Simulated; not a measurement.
# LaNiBN (P4/nmm): melt, quench and glass, part 3 of 4

Aim: pack the atoms of LaNiBN (P4/nmm) at random at 1.15 times the crystal's volume, melt them at 3300 K, quench, and relax to a glass.

DFT PBE, scalar-relativistic, plane waves, PAW.

**13. Relaxing the quenched cell, volume free**

File input.yaml:

```yaml
crystal:
  lattice:
    - [6.2229352331, 0.0, 0.0]
    - [0.0, 6.2229352331, 0.0]
    - [0.0, 0.0, 6.2229352331]
  atoms:
    - { symbol: B, position: [0.5641228738, 0.7220358968, 0.2373856522] }
    - { symbol: B, position: [0.7253033694, 0.9686969087, 0.1960295755] }
    - { symbol: B, position: [0.408024099, 0.8400308554, 0.5283155139] }
    - { symbol: B, position: [0.7364824727, 0.6382933971, 0.8637993883] }
    - { symbol: La, position: [0.9574728344, 0.3033932376, 0.0340149856] }
    - { symbol: La, position: [0.143821038, 0.8081429546, 0.9372052528] }
    - { symbol: La, position: [0.9410145721, 0.3888071869, 0.5826712344] }
    - { symbol: La, position: [0.44214466, 0.3586097298, 0.61200888] }
    - { symbol: "N", position: [0.3377496859, 0.7157628913, 0.3538165209] }
    - { symbol: "N", position: [0.3969847664, 0.9525807153, 0.7209511818] }
    - { symbol: "N", position: [0.846841777, 0.0915543314, 0.359732662] }
    - { symbol: "N", position: [0.5872709871, 0.5839723423, 0.0363471657] }
    - { symbol: Ni, position: [0.4915209034, 0.2946030785, 0.0666499421] }
    - { symbol: Ni, position: [0.0967902415, 0.8997213747, 0.3315982713] }
    - { symbol: Ni, position: [0.6825230227, 0.9813771242, 0.8831064301] }
    - { symbol: Ni, position: [0.7683052639, 0.804592, 0.5258189529] }
basis:
  ecutwfc: 420
kpoints:
  mp_grid: { grid: [1, 1, 1] }
hamiltonian:
  xc: pbe
scf:
  occupations: { method: gaussian, width: 0.05 }
output:
  forces: true
  stress: true
  eigenvalues: true
relax:
  adjacent_minimum: "off"
  f_tol: 0.05
  max_steps: 45
  cell: { stress_tol: 0.3, fix: [shape] }
```

Command:

```console
dft run input.yaml --threads 8 --pin off --max-ram 14336MiB --backend cpu --events-out ev --progress --plain --runs-dir out
```

Log, shortened:

```text
Warning: RAYON_NUM_THREADS=8 ignored (pool sized by the plan → 8); use --threads N
[...]
Pseudopotentials: kind: paw
Pseudopotential: B, paw, valence charge 3, recommended cutoff 420 eV (normal), B.paw
Pseudopotential: La, paw, valence charge 11, recommended cutoff 420 eV (normal), La.paw
Pseudopotential: N, paw, valence charge 5, recommended cutoff 420 eV (normal), N.paw
Pseudopotential: Ni, paw, valence charge 18, recommended cutoff 420 eV (normal), Ni.paw
[...]
relax step  10: F+E_penalty+E_count = -50525.91209597 eV  Δ(F+E_penalty+E_count) = -4.937e-2 eV  max|allowed force component| = 3.468e-1 eV/Å  Δτ_max = 0.0973 Å  P = +0.179 GPa  Ω = 242.906 Å³  energy of the carried Pulay correction = -2.350e-3 eV  fix = [alpha, beta, gamma, b/a, c/a]  [...]
relax step  11: F+E_penalty+E_count = -50525.93038428 eV  Δ(F+E_penalty+E_count) = -1.829e-2 eV  max|allowed force component| = 2.994e-1 eV/Å  Δτ_max = 0.0781 Å  P = +0.164 GPa  Ω = 242.181 Å³  energy of the carried Pulay correction = -1.467e-3 eV  fix = [alpha, beta, gamma, b/a, c/a]  [...]
```

**14. The log goes on: the quenched cell relaxed, volume free**

The log, continued:

```text
relax step  12: F+E_penalty+E_count = -50525.95623499 eV  Δ(F+E_penalty+E_count) = -2.585e-2 eV  max|allowed force component| = 1.525e-1 eV/Å  Δτ_max = 0.0333 Å  P = -0.011 GPa  Ω = 242.142 Å³  energy of the carried Pulay correction = -1.419e-3 eV  fix = [alpha, beta, gamma, b/a, c/a]  reactions: b/a -0.582, c/a -3.026 GPa; alpha -1.246, beta +0.965, gamma -0.893 GPa/rad  (7 SCF iters, dr2 threshold 1.60e-6 eV, accepted)
relax step  13: F+E_penalty+E_count = -50525.96642457 eV  Δ(F+E_penalty+E_count) = -1.019e-2 eV  max|allowed force component| = 5.051e-1 eV/Å  Δτ_max = 0.1301 Å  P = +0.045 GPa  Ω = 240.425 Å³  energy of the carried Pulay correction = +6.850e-4 eV  fix = [alpha, beta, gamma, b/a, c/a]  reactions: b/a -1.195, c/a -2.173 GPa; alpha -1.124, beta +0.943, gamma -0.468 GPa/rad  (8 SCF iters, dr2 threshold 1.45e-6 eV, accepted)
relax step  14: F+E_penalty+E_count = -50525.99568274 eV  Δ(F+E_penalty+E_count) = -2.926e-2 eV  max|allowed force component| = 2.035e-1 eV/Å  Δτ_max = 0.0516 Å  P = -0.052 GPa  Ω = 240.971 Å³  energy of the carried Pulay correction = +1.406e-5 eV  fix = [alpha, beta, gamma, b/a, c/a]  reactions: b/a -0.994, c/a -2.352 GPa; alpha -1.085, beta +1.142, gamma -0.676 GPa/rad  (7 SCF iters, dr2 threshold 1.60e-6 eV, accepted)
relax step  15: F+E_penalty+E_count = -50526.01178807 eV  Δ(F+E_penalty+E_count) = -1.611e-2 eV  max|allowed force component| = 2.073e-1 eV/Å  Δτ_max = 0.1869 Å  P = +0.005 GPa  Ω = 239.802 Å³  energy of the carried Pulay correction = +1.453e-3 eV  fix = [alpha, beta, gamma, b/a, c/a]  reactions: b/a -1.128, c/a -2.194 GPa; alpha -0.938, beta +1.397, gamma -0.308 GPa/rad  (8 SCF iters, dr2 threshold 1.60e-6 eV, accepted)
relax step  16: F+E_penalty+E_count = -50526.02806279 eV  Δ(F+E_penalty+E_count) = -1.627e-2 eV  max|allowed force component| = 1.280e-1 eV/Å  Δτ_max = 0.0328 Å  P = -0.134 GPa  Ω = 240.375 Å³  energy of the carried Pulay correction = +7.469e-4 eV  fix = [alpha, beta, gamma, b/a, c/a]  reactions: b/a -1.198, c/a -2.054 GPa; alpha -0.989, beta +1.355, gamma -0.421 GPa/rad  (7 SCF iters, dr2 threshold 1.60e-6 eV, accepted)
relax step  17: F+E_penalty+E_count = -50526.03092082 eV  Δ(F+E_penalty+E_count) = -2.858e-3 eV  max|allowed force component| = 1.619e-1 eV/Å  Δτ_max = 0.0929 Å  P = +0.344 GPa  Ω = 239.003 Å³  energy of the carried Pulay correction = +2.440e-3 eV  fix = [alpha, beta, gamma, b/a, c/a]  reactions: b/a -1.387, c/a -1.932 GPa; alpha -0.951, beta +1.282, gamma -0.270 GPa/rad  (8 SCF iters, dr2 threshold 1.02e-6 eV, accepted)
relax step  18: F+E_penalty+E_count = -50526.03561075 eV  Δ(F+E_penalty+E_count) = -4.690e-3 eV  max|allowed force component| = 2.477e-1 eV/Å  Δτ_max = 0.0473 Å  P = -0.072 GPa  Ω = 240.100 Å³  energy of the carried Pulay correction = +1.085e-3 eV  fix = [alpha, beta, gamma, b/a, c/a]  reactions: b/a -1.301, c/a -1.913 GPa; alpha -0.942, beta +1.290, gamma -0.401 GPa/rad  (7 SCF iters, dr2 threshold 1.60e-6 eV, accepted)
relax step  19: F+E_penalty+E_count = -50526.03366958 eV  Δ(F+E_penalty+E_count) = +1.941e-3 eV  max|allowed force component| = 2.697e-1 eV/Å  Δτ_max = 0.0366 Å  P = -0.222 GPa  Ω = 240.761 Å³  energy of the carried Pulay correction = +2.721e-4 eV  fix = [alpha, beta, gamma, b/a, c/a]  (7 SCF iters, dr2 threshold 1.60e-6 eV, rejected (line search))
relax step  20: F+E_penalty+E_count = -50526.03895380 eV  Δ(F+E_penalty+E_count) = -3.343e-3 eV  max|allowed force component| = 8.811e-2 eV/Å  Δτ_max = 0.0183 Å  P = +0.043 GPa  Ω = 240.088 Å³  energy of the carried Pulay correction = +1.100e-3 eV  fix = [alpha, beta, gamma, b/a, c/a]  reactions: b/a -1.245, c/a -1.941 GPa; alpha -1.054, beta +1.275, gamma -0.399 GPa/rad  (9 SCF iters, accepted)
relax step  21: F+E_penalty+E_count = -50526.03987141 eV  Δ(F+E_penalty+E_count) = -9.176e-4 eV  max|allowed force component| = 1.922e-2 eV/Å  Δτ_max = 0.0173 Å  P = +0.025 GPa  Ω = 240.154 Å³  energy of the carried Pulay correction = +1.019e-3 eV  fix = [alpha, beta, gamma, b/a, c/a]  reactions: b/a -1.253, c/a -1.929 GPa; alpha -1.086, beta +1.285, gamma -0.365 GPa/rad  (6 SCF iters, dr2 threshold 4.85e-7 eV, accepted)
Initial wavefunctions: pseudopotential atomic-orbital guess (no wavefunctions were taken with the density)
iter 1 solved again at ethr=6.21e-6 eV; its pass at ethr=3.10e-3 eV (dr2=9.19e-3 eV) is discarded
SCF iter   1: F=—  HF=-50526.037768 eV  |F-HF|=—  |Δ(HF+E_count)|=         —  Δρ=3.30e-5  dr2=5.78e-7  ethr=6.21e-6  ⟨swp⟩=3.0  Hψ=647  notcnv=0
eigensolver tolerance schedule: the retry pair's looser diagonalisation over-reported the residual by 15883.45 of it (diagonalisation noise at an unbounded share of the residual, at the tolerance the schedule requests for it); recorded, not acted on — ethr = c·dr2/N_el stays at c = 1.0e-1
preconditioner: auto → Resta (q_TF=auto, 2.517 Å⁻¹)  ε∞=9.1  [insulator: Δε(μ)=0.379 eV  Ē_g=8.764 eV  σ=0.050 eV  W_gap=1.00  n_scr=80 (ndim 8)  ℏωp=24.9 eV  f_vac=0.001  D(μ)=0.00/eV (n_scr^D=0)  ε∞_Penn≈9.1]
SCF iter   2: F=—  HF=-50526.037783 eV  |F-HF|=—  |Δ(HF+E_count)|=   1.49e-5  Δρ=1.78e-5  dr2=2.20e-7  ethr=3.91e-10  ⟨swp⟩=4.0  Hψ=311  notcnv=0
SCF iter   3: F=—  HF=-50526.037783 eV  |F-HF|=—  |Δ(HF+E_count)|=   4.87e-7  Δρ=6.17e-6  dr2=4.81e-8  ethr=1.49e-10  ⟨swp⟩=2.0  Hψ=141  notcnv=0
SCF iter   4: F=—  HF=-50526.037783 eV  |F-HF|=—  |Δ(HF+E_count)|=   5.14e-8  Δρ=2.09e-6  dr2=1.37e-8  ethr=3.25e-11  ⟨swp⟩=2.0  Hψ=164  notcnv=0
iter 5 did not close the SCF: its close was put off for the readings that it lacked (scf_convergence_deferred on its scf_iter line)
SCF iter   5: F=-50526.037783 eV  HF=-50526.037783 eV  |F-HF|=2.56e-9  |Δ(HF+E_count)|=   1.09e-9  Δρ=1.20e-6  dr2=4.66e-9  ethr=9.29e-12  ⟨swp⟩=2.0  Hψ=115  notcnv=0
SCF iter   6: F=-50526.037783 eV  HF=-50526.037783 eV  |F-HF|=7.35e-10  |Δ(HF+E_count)|=  2.84e-10  Δρ=6.31e-7  dr2=9.89e-10  ethr=3.15e-12  ⟨swp⟩=7.0  Hψ=406  notcnv=0
SCF 22 converged in 6 iterations: F = -50526.037783 eV  dr2 = 9.89e-10
relax step  22: F+E_penalty+E_count = -50526.03778315 eV  Δ(F+E_penalty+E_count) = +2.088e-3 eV  max|allowed force component| = 1.935e-2 eV/Å  Δτ_max = 0.0000 Å  P = +0.020 GPa  Ω = 240.154 Å³  fix = [alpha, beta, gamma, b/a, c/a]  reactions: b/a -1.250, c/a -1.937 GPa; alpha -1.076, beta +1.284, gamma -0.362 GPa/rad  stress off target by 2.01e-2 GPa on what of the cell is left free  SCF on the basis re-selected at this cell (its energy is not comparable with the rows above)  (6 SCF iters)
basis re-selected at this cell: Δ(F+E_penalty+E_count) = +2.088e-3 eV, ΔP = -0.005 GPa vs the last step (what re-selecting the basis moved, of the pressure what is left beyond the Pulay correction that the steps carried, after the strain that the cell walked since its last selection, with what the two solves' SCF thresholds leave and, on support functions, any second-order correction that the steps lacked; it is no measure of the basis error at this ecutwfc). This SCF's stress stands 2.01e-2 GPa from its target on what of the cell is left free (relax.cell.stress_tol is 3.00e-1 GPa) and its largest allowed force component is 1.94e-2 eV/Å (relax.f_tol is 5.00e-2 eV/Å): within both
SCF converged after 6 iterations
Free energy (F): -50526.037783 eV
Harris-Foulkes:  -50526.037783 eV  (|F-HF|=7.35e-10)
Internal energy: -50526.037783 eV  (E = F + TS)
E sigma→0 (E₀):  -50526.037783 eV
Entropy (-TS):   -0.000000 eV (-0.000 meV/atom)
Fermi energy:    12.428587 eV
--- Per-component energies (eV) ---
  E_band       = -1547.049371
  E_kinetic    = 2634.923561
  E_local      = -22964.050018  (includes V_loc(G=0)·N_el)
  E_nonlocal   = 3172.304679
  E_hartree    = 9785.572580
  E_xc         = -1266.719913
  E_vxc        = -1487.521619  (∫ρ·V_xc dr)
  E_paw        = -29025.562623  (= ΣΔE_a)
  E_vpaw       = -2473.851953  (= ΣTr[D̂ρ^β])
  E_aug_tail   = 0.002466  (compensation charges beyond the density's cutoff)
  E_ewald      = -12862.508516
  E_smearing   = -0.000000  (= −TS)
  E_closure    = 0.000000  (closes the sum)
  Σ components = -50526.037783   (vs F -50526.037783, Δ=0.00e0)
--- Forces (eV/Å), atoms counted from 1 ---
  atom   1  B     -0.01703552    -0.00341834     0.00530434
  atom   2  B      0.00559790    -0.00313878    -0.00944755
  atom   3  B     -0.00098223    -0.01780607     0.00067885
  atom   4  B     -0.00972912     0.00395985     0.01026661
  atom   5  La    -0.00503106    -0.01157200     0.00429677
  atom   6  La    -0.00381671     0.01855040     0.00047774
  atom   7  La     0.00496112    -0.01359399    -0.00640080
  atom   8  La    -0.00495828     0.01935308     0.01068707
  atom   9  N     -0.00237657     0.00813097     0.00317905
  atom  10  N      0.01197113    -0.00213448     0.00304880
  atom  11  N      0.01567779     0.00674625     0.00752158
  atom  12  N      0.00891990    -0.00357933    -0.01400588
  atom  13  Ni    -0.00665808    -0.00023372    -0.01150977
  atom  14  Ni    -0.00224496    -0.00279212    -0.00172153
  atom  15  Ni     0.00920161     0.00126888    -0.00150801
  atom  16  Ni    -0.00348635     0.00025426    -0.00086090
  max |Σ_I F_I| component: 1.06e-5 eV/Å
--- Stress (GPa, compression-positive) ---
        3.206729       0.362191      -1.283963
        0.362183      -1.229678       1.076133
       -1.283971       1.076138      -1.916778
  P = ⅓ Tr σ = 0.0201 GPa (0.201 kbar)
--- Band table (eV) ---
  k-point 0: bands = ["-91.0551", "-91.0085", "-90.6149", "-90.3641", "-51.6589", "-51.6159", "-51.5474", "-51.4683", "-51.2355", "-51.1836", "-51.1351", "-51.0665", "-50.9113", "-50.8852", "-50.8527", "-50.5779", "-20.2744", "-20.1306", "-19.8510", "-19.2560", "-5.7016", "-5.4442", "-5.3265", "-5.0932", "-4.7870", "-4.5201", "-4.1827", "-4.0513", "-3.8749", "-3.7717", "-3.5443", "-3.3529", "-2.9728", "-2.1512", "-1.9474", "-1.7738", "2.9563", "3.8668", "4.9186", "5.3357", "5.8816", "6.1852", "6.4649", "6.6392", "7.1178", "7.2734", "7.6780", "7.7800", "8.3438", "8.7151", "9.3198", "9.5094", "9.5642", "9.7909", "9.9880", "10.0456", "10.1401", "10.2219", "10.3120", "10.4389", "10.5793", "10.6583", "10.7696", "10.8495", "10.8861", "10.9285", "11.0710", "11.1487", "11.2890", "11.3627", "11.6604", "11.7892", "11.9452", "12.2391", "12.6180", "12.8860", "13.4576", "13.5703", "13.7941", "14.0464", "14.0763", "14.1393", "14.2666", "14.2913", "14.3521", "14.4536", "14.4907", "14.5434", "14.5541", "14.5938"]
--- Relaxed structure (21 steps of the walk, 19 accepted, 1 SCFs on fresh bases) ---
  F+E_penalty+E_count = -50526.03778315 eV   max|allowed force component| = 1.935e-2 eV/Å   (the final SCF, on the basis selected at the relaxed cell)
  cell:  # Å, volume = 240.1538 Å³
    - [6.215792610208524, -1.182525129752562e-111, 1.0489308215615767e-111]
    - [-1.182525129752562e-111, 6.215792610208524, -2.0460450957079777e-112]
    - [1.0489308215615767e-111, -2.0460450957079777e-112, 6.215792610208524]
  atoms:
    - { symbol: B, position: [0.5520124435285223, 0.7261625383782779, 0.21791620291876654] }
    - { symbol: B, position: [0.7463115868953762, 0.9370949128823812, 0.22123746279372364] }
    - { symbol: B, position: [0.4445599411332302, 0.8272839384951498, 0.5335227903328758] }
    - { symbol: B, position: [0.7273426291769632, 0.6355488472429793, 0.8423326749605733] }
    - { symbol: La, position: [0.9489083431155598, 0.36535544708987505, 0.14475810067813596] }
    - { symbol: La, position: [0.13385535227322776, 0.8662749096896667, 0.9182331321400165] }
    - { symbol: La, position: [0.9653821198147526, 0.3586616751510384, 0.600041442948463] }
    - { symbol: La, position: [0.48138191541619774, 0.3324364499889867, 0.562974820764639] }
    - { symbol: N, position: [0.34996922416681076, 0.7013213455639852, 0.3615174476394486] }
    - { symbol: N, position: [0.41857085094698043, 0.9784749016198381, 0.6924427477790511] }
    - { symbol: N, position: [0.8536743687082361, 0.05256682757631541, 0.38530565373864667] }
    - { symbol: N, position: [0.5814630626092211, 0.5982802348835794, 0.02151568361521347] }
    - { symbol: Ni, position: [0.4136323605183249, 0.34823832856812, -0.02729046402661276] }
    - { symbol: Ni, position: [0.0872819748150487, 0.8519930082714283, 0.33114312098744764] }
    - { symbol: Ni, position: [0.6658047105054962, 0.9815741702701932, 0.9109094595078884] }
    - { symbol: Ni, position: [0.7562216836760514, 0.790906488928185, 0.5528913327217231] }
```

Wall time 20 s (8 threads of Arm Neoverse V2, shared host); peak memory 0.45 GiB.

The steps of the relaxation:

```csv
step,energy from step 1 (eV/cell),largest force component (eV/Å),pressure (GPa),volume (Å³)
1,0.0000,1.8263,-0.22,240.98
2,-0.6527,1.0717,-1.11,242.56
3,-0.9070,0.7269,-0.48,242.37
4,-1.0274,0.6593,-0.12,241.22
5,-1.2438,0.4960,-0.46,242.73
6,-1.4400,0.8154,-0.33,242.80
7,-1.6350,0.9290,-0.44,243.35
8x,-1.3493,2.6773,1.91,242.37
9,-1.8235,0.4114,0.27,242.52
10,-1.8728,0.3468,0.18,242.91
11,-1.8911,0.2994,0.16,242.18
12,-1.9170,0.1525,-0.01,242.14
13,-1.9272,0.5051,0.04,240.43
14,-1.9564,0.2035,-0.05,240.97
15,-1.9725,0.2073,0.01,239.80
16,-1.9888,0.1280,-0.13,240.37
17,-1.9917,0.1619,0.34,239.00
18,-1.9963,0.2477,-0.07,240.10
19x,-1.9944,0.2697,-0.22,240.76
20,-1.9997,0.0881,0.04,240.09
21,-2.0006,0.0192,0.03,240.15
22,-1.9985,0.0194,0.02,240.15
```

Step 1 is the start. Step 22 repeats the geometry before on a plane-wave basis chosen anew for that cell, so the energy can jump there without any move; the table keeps such jumps. 2 steps were tried and not accepted (8, 19; marked x where the table lists them).

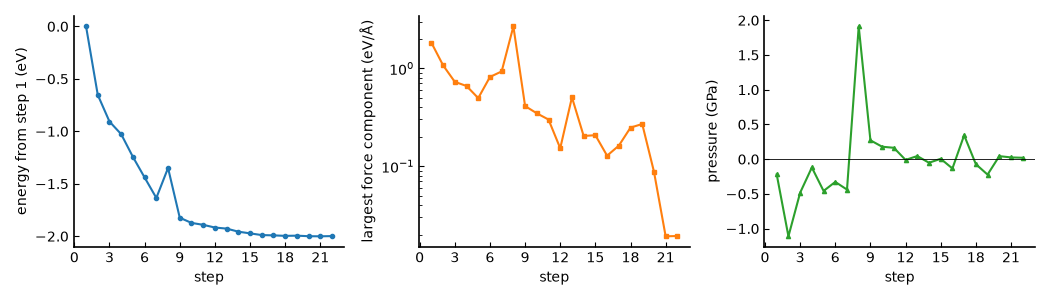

Energy, largest force and pressure along the relaxation.

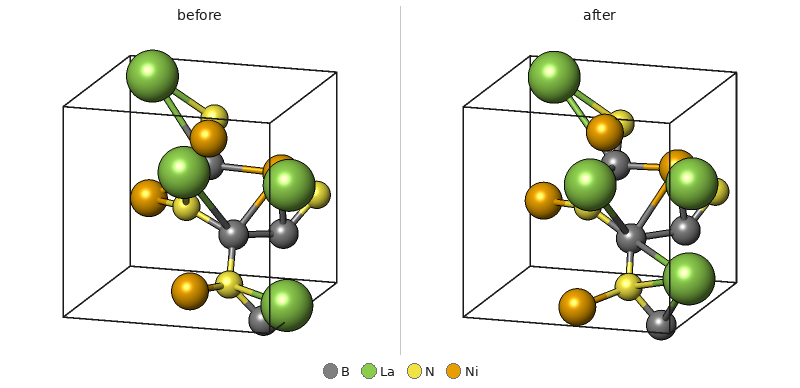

The structure before (left) and after (right), drawn at the same scale. Each atom of the cell is drawn once.

| input's cell | before | after | change |
| --- | --- | --- | --- |
| a (Å) | 6.223 | 6.216 | -0.1 % |
| b (Å) | 6.223 | 6.216 | -0.1 % |
| c (Å) | 6.223 | 6.216 | -0.1 % |
| volume (Å³/atom) | 15.06 | 15.01 | -0.3 % |

Largest move: Ni13, 0.83 Å, apart from the change of the cell.

(Continued in part 4 of 4.)
